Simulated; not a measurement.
# Butyl acetate (C₆H₁₂O₂): single points with varied inputs

Aim: run butyl acetate (C₆H₁₂O₂) under a spread of inputs, and see what each costs and gives.

Computed with an electronic-structure code, Gaussian basis. Level: the settings change from run to run.

**1. The molecule**

The geometry comes from an earlier relaxation with PBE0-D4 in a triple-zeta def2 set; it is a stationary point, not always the lowest conformer.

20 atoms, charge 0, spin multiplicity 1.

Atoms are counted from 1 here; the program's logs count them from 0.

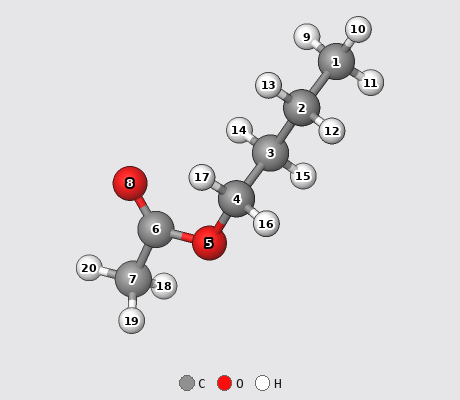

The geometry (carbon grey, oxygen red, hydrogen white); atoms are numbered from 1 in the order of the file.

**2. PBE0-DH/def2-SVPD**

This run has a grid of angular degree 23, relativity set to scalar, high accuracy.

File in.yaml:

```yaml
crystal:
  periodic: [false, false, false]
  atoms:
    - {symbol: C, position_ang: [-1.474951, -1.406174, -2.534784]}
    - {symbol: C, position_ang: [-0.769900, -0.160332, -2.027532]}
    - {symbol: C, position_ang: [-0.111133, -0.370930, -0.673766]}
    - {symbol: C, position_ang: [0.589554, 0.877879, -0.189328]}
    - {symbol: O, position_ang: [1.262559, 0.660829, 1.055443]}
    - {symbol: C, position_ang: [0.522603, 0.794478, 2.165243]}
    - {symbol: C, position_ang: [1.342100, 0.520638, 3.389035]}
    - {symbol: O, position_ang: [-0.641041, 1.095332, 2.163249]}
    - {symbol: H, position_ang: [-2.257278, -1.724179, -1.840459]}
    - {symbol: H, position_ang: [-1.942374, -1.233792, -3.506701]}
    - {symbol: H, position_ang: [-0.773914, -2.238106, -2.645134]}
    - {symbol: H, position_ang: [-0.014328, 0.156638, -2.756022]}
    - {symbol: H, position_ang: [-1.488144, 0.664037, -1.955173]}
    - {symbol: H, position_ang: [-0.865124, -0.663065, 0.063350]}
    - {symbol: H, position_ang: [0.615935, -1.188154, -0.735070]}
    - {symbol: H, position_ang: [1.376441, 1.179781, -0.883155]}
    - {symbol: H, position_ang: [-0.119938, 1.699807, -0.072561]}
    - {symbol: H, position_ang: [1.711475, -0.506432, 3.362116]}
    - {symbol: H, position_ang: [2.212685, 1.178351, 3.411181]}
    - {symbol: H, position_ang: [0.733171, 0.672793, 4.276465]}
basis:
  gaussian: {orbitals: def2-SVPD, final_grid: {core_spheres: 8, valence_spheres: 7, degree: 23}}
hamiltonian: {xc: {name: PBE0-DH}, pseudopotentials: {relativity: scalar}}
accuracy: high
output: {forces: true}
```

Launch:

```console
> dft run in.yaml --threads 2 --pin off --events-out ev --progress --plain --max-ram 32768MiB --backend cpu
```

The program printed, shortened:

```text
Functional definition: PBE0-DH
  name "PBE0-DH"
  cite "Brémond & Adamo, J. Chem. Phys. 135, 024106 (2011) doi:10.1063/1.3604569"
  cite "Perdew, Burke & Ernzerhof, Phys. Rev. Lett. 77, 3865 (1996) doi:10.1103/PhysRevLett.77.3865"
[...]
5329 factors; integrals over basis functions are off by at most 8.6e-9 eV
[...]
mean field -10492.49301688 eV, -385.5920063032 hartree, gradient 7.4e-8 eV, S^2 0.000000; 0 other end points of the search recorded, 0 dependent functions left out
8 core orbitals not correlated: weight in the atoms' cores, before any rotation towards them, 1.000 or more for the frozen orbitals, at most 0.000 for the correlated occupied ones
reference -10492.49302074 eV, -385.5920064450 hartree; 24, 24 occupied and 230, 230 virtual orbitals, 5329 factors
second order -42.47984042 eV of doubles, -0.00000000 eV of singles
[...]
Total energy: -10497.80300079 eV, -385.7871446127 hartree
Relativity: scalar
Atom 0 at    -1.474951    -1.406174    -2.534784 Å, force     0.058261     0.110811     0.036572 eV/Å
Atom 1 at    -0.769900    -0.160332    -2.027532 Å, force    -0.029125    -0.139276     0.056938 eV/Å
Atom 2 at    -0.111133    -0.370930    -0.673766 Å, force     0.021875     0.121995    -0.053154 eV/Å
Atom 3 at     0.589554     0.877879    -0.189328 Å, force     0.122413    -0.163557     0.150123 eV/Å
Atom 4 at     1.262559     0.660829     1.055443 Å, force    -0.344883     0.084308    -0.003254 eV/Å
Atom 5 at     0.522603     0.794478     2.165243 Å, force     0.196223    -0.054573    -0.046153 eV/Å
Atom 6 at     1.342100     0.520638     3.389035 Å, force    -0.086539     0.031190    -0.079303 eV/Å
Atom 7 at    -0.641041     1.095332     2.163249 Å, force     0.069149    -0.014986    -0.070265 eV/Å
Atom 8 at    -2.257278    -1.724179    -1.840459 Å, force    -0.076559    -0.025503     0.066275 eV/Å
Atom 9 at    -1.942374    -1.233792    -3.506701 Å, force    -0.040405     0.019266    -0.089782 eV/Å
Atom 10 at    -0.773914    -2.238106    -2.645134 Å, force     0.070052    -0.078941    -0.012923 eV/Å
Atom 11 at    -0.014328     0.156638    -2.756022 Å, force     0.067836     0.025919    -0.068526 eV/Å
Atom 12 at    -1.488144     0.664037    -1.955173 Å, force    -0.061257     0.072736     0.011161 eV/Å
Atom 13 at    -0.865124    -0.663065     0.063350 Å, force    -0.071809    -0.021351     0.074421 eV/Å
Atom 14 at     0.615935    -1.188154    -0.735070 Å, force     0.069301    -0.066894    -0.006656 eV/Å
Atom 15 at     1.376441     1.179781    -0.883155 Å, force     0.058362     0.028361    -0.057513 eV/Å
Atom 16 at    -0.119938     1.699807    -0.072561 Å, force    -0.056166     0.083139     0.037242 eV/Å
Atom 17 at     1.711475    -0.506432     3.362116 Å, force     0.028895    -0.096238    -0.018937 eV/Å
Atom 18 at     2.212685     1.178351     3.411181 Å, force     0.071604     0.067735    -0.016247 eV/Å
Atom 19 at     0.733171     0.672793     4.276465 Å, force    -0.067229     0.015860     0.089983 eV/Å
Dipole moment:     0.322063    -0.129091    -0.166853 e Å
```

Run time: 1.7 min. Hardware: 2 threads of AMD EPYC 7R13, shared host; peak memory 2.6 GiB.

Largest force 0.355 eV/Å, dipole 1.85 D.

**3. PBE/6-31G**

Options: D3(BJ) with three-body dispersion, high accuracy.

Changes to in.yaml since step 2:

```diff
@@ -24,4 +24,4 @@
 basis:
-  gaussian: {orbitals: def2-SVPD, final_grid: {core_spheres: 8, valence_spheres: 7, degree: 23}}
-hamiltonian: {xc: {name: PBE0-DH}, pseudopotentials: {relativity: scalar}}
+  gaussian: {orbitals: 6-31G}
+hamiltonian: {xc: {name: PBE}, dispersion: d3bjatm}
 accuracy: high
```

Launched as before.

The program printed, shortened:

```text
Functional definition: PBE
  name "PBE"
  cite "Perdew, Burke & Ernzerhof, Phys. Rev. Lett. 77, 3865 (1996) doi:10.1103/PhysRevLett.77.3865"
  parent pbe
[...]
2620 factors; integrals over basis functions are off by at most 1.4e-8 eV
[...]
mean field -10496.30864473 eV, -385.7322280403 hartree, gradient 3.9e-8 eV, S^2 0.000000; 0 other end points of the search recorded, 0 dependent functions left out
[...]
reference -10496.30864785 eV, -385.7322281550 hartree; 32, 32 occupied and 64, 64 virtual orbitals, 2620 factors
Total energy: -10496.72909568 eV, -385.7476793275 hartree
Atom 0 at    -1.474951    -1.406174    -2.534784 Å, force    -0.074224    -0.102362    -0.073939 eV/Å
Atom 1 at    -0.769900    -0.160332    -2.027532 Å, force    -0.037026     0.072437    -0.099729 eV/Å
Atom 2 at    -0.111133    -0.370930    -0.673766 Å, force     0.014815    -0.110635     0.082226 eV/Å
[...]
Atom 10 at    -0.773914    -2.238106    -2.645134 Å, force     0.244044    -0.296141    -0.039612 eV/Å
Atom 11 at    -0.014328     0.156638    -2.756022 Å, force     0.280138     0.123645    -0.267965 eV/Å
Atom 12 at    -1.488144     0.664037    -1.955173 Å, force    -0.264776     0.311424     0.021115 eV/Å
Atom 13 at    -0.865124    -0.663065     0.063350 Å, force    -0.285261    -0.114681     0.258588 eV/Å
Atom 14 at     0.615935    -1.188154    -0.735070 Å, force     0.243659    -0.288278    -0.009884 eV/Å
Atom 15 at     1.376441     1.179781    -0.883155 Å, force     0.236338     0.103746    -0.230360 eV/Å
Atom 16 at    -0.119938     1.699807    -0.072561 Å, force    -0.303288     0.290508     0.021751 eV/Å
Atom 17 at     1.711475    -0.506432     3.362116 Å, force     0.149440    -0.346924     0.043906 eV/Å
Atom 18 at     2.212685     1.178351     3.411181 Å, force     0.308515     0.205428     0.056604 eV/Å
Atom 19 at     0.733171     0.672793     4.276465 Å, force    -0.184793     0.046495     0.299933 eV/Å
Dipole moment:     0.271064    -0.121581    -0.185235 e Å
```

Run time: 8 s. Hardware: 2 threads of AMD EPYC 7R13, shared host; peak memory 0.34 GiB.

Largest force 3.875 eV/Å, dipole 1.68 D.

**4. RPA/6-31G**

Set apart from the defaults: relativity set to scalar.

Changes to in.yaml since step 3:

```diff
@@ -25,4 +25,3 @@
   gaussian: {orbitals: 6-31G}
-hamiltonian: {xc: {name: PBE}, dispersion: d3bjatm}
-accuracy: high
-output: {forces: true}
+hamiltonian: {xc: {name: PBE}, pseudopotentials: {relativity: scalar}}
+correlation: {method: rpa}
```

The command is unchanged.

The program printed, shortened:

```text
Functional definition: PBE
  name "PBE"
  cite "Perdew, Burke & Ernzerhof, Phys. Rev. Lett. 77, 3865 (1996) doi:10.1103/PhysRevLett.77.3865"
  parent pbe
[...]
1296 factors; integrals over basis functions are off by at most 1.9e-4 eV
[...]
mean field -10501.27800952 eV, -385.9148488280 hartree, gradient 6.7e-6 eV, S^2 0.000000; 0 other end points of the search recorded, 0 dependent functions left out
8 core orbitals not correlated: weight in the atoms' cores, before any rotation towards them, 1.000 or more for the frozen orbitals, at most 0.000 for the correlated occupied ones
reference -10446.47687484 eV, -383.9009442740 hartree; 24, 24 occupied and 64, 64 virtual orbitals, 1296 factors
Total energy: -10480.67963951 eV, -385.1578726921 hartree
Relativity: scalar
```

Wall time 3.2 s (2 threads of AMD EPYC 7R13, shared host).

**5. PBE0/6-31G***

This run has a point charge of 0.50 e beside it.

Changes to in.yaml since step 4:

```diff
@@ -24,4 +24,3 @@
 basis:
-  gaussian: {orbitals: 6-31G}
-hamiltonian: {xc: {name: PBE}, pseudopotentials: {relativity: scalar}}
-correlation: {method: rpa}
+  gaussian: {orbitals: "6-31G*", point_charges: [{charge: 0.50, position_ang: [6.835, 0.817, 0.556]}]}
+hamiltonian: {xc: {name: PBE0}}
```

Launched as before.

The program printed:

```text
Functional definition: PBE0
  name "PBE0"
  cite "Adamo & Barone, J. Chem. Phys. 110, 6158 (1999) doi:10.1063/1.478522"
  cite "Perdew, Burke & Ernzerhof, Phys. Rev. Lett. 77, 3865 (1996) doi:10.1103/PhysRevLett.77.3865"
  parent pbe
  parameter a = 0.25
  parameter kappa = 0.804
  parameter beta = 0.06672455060314922
  exchange = (1 - a)*pbe_x(kappa = kappa, mu = beta*pi^2/3) + a*exact_x
  correlation = pbe_c(beta = beta)
1866 factors; their error is unknown
mean field evaluation 1: about -10491.1554 eV, gradient 6.7e1 eV
mean field evaluation 2: about -10486.7495 eV, gradient 8.3e1 eV
mean field evaluation 4: about -10500.4813 eV, gradient 3.8e0 eV
mean field evaluation 8: about -10500.5065 eV, gradient 3.5e-1 eV
mean field evaluation 16: about -10500.4375 eV, gradient 2.7e-4 eV
mean field -10500.43747452 eV, -385.8839597366 hartree, gradient 2.0e-5 eV, S^2 0.000000; 0 other end points of the search recorded, 0 dependent functions left out
reference -10500.43749500 eV, -385.8839604892 hartree; 32, 32 occupied and 112, 112 virtual orbitals, 1866 factors
Total energy: -10500.43749500 eV, -385.8839604892 hartree
```

It took 3 s on 2 threads of AMD EPYC 7R13, shared host; peak memory 0.35 GiB.

**6. B2PLYP/6-31G***

This run has finite nuclei, high accuracy.

Changes to in.yaml since step 5:

```diff
@@ -24,3 +24,4 @@
 basis:
-  gaussian: {orbitals: "6-31G*", point_charges: [{charge: 0.50, position_ang: [6.835, 0.817, 0.556]}]}
-hamiltonian: {xc: {name: PBE0}}
+  gaussian: {orbitals: "6-31G*", nuclear_model: gaussian}
+hamiltonian: {xc: {name: B2PLYP}}
+accuracy: high
```

The command is unchanged.

The program printed, shortened:

```text
Functional definition: B2PLYP
  name "B2PLYP"
  cite "Grimme, J. Chem. Phys. 124, 034108 (2006) doi:10.1063/1.2148954"
  cite "Becke, Phys. Rev. A 38, 3098 (1988) doi:10.1103/PhysRevA.38.3098"
  cite "Lee, Yang & Parr, Phys. Rev. B 37, 785 (1988) doi:10.1103/PhysRevB.37.785"
[...]
3537 factors; integrals over basis functions are off by at most 1.9e-8 eV
[...]
mean field -10490.60451953 eV, -385.5226053057 hartree, gradient 4.1e-8 eV, S^2 0.000000; 0 other end points of the search recorded, 0 dependent functions left out
8 core orbitals not correlated: weight in the atoms' cores, before any rotation towards them, 1.000 or more for the frozen orbitals, at most 0.000 for the correlated occupied ones
reference -10490.60454867 eV, -385.5226063765 hartree; 24, 24 occupied and 112, 112 virtual orbitals, 3537 factors
second order -37.69035355 eV of doubles, -0.00000000 eV of singles
Total energy: -10500.78094413 eV, -385.8965820118 hartree
```

Run time: 16 s. Hardware: 2 threads of AMD EPYC 7R13, shared host; peak memory 0.8 GiB.

(Continued in part 2 of 2.)
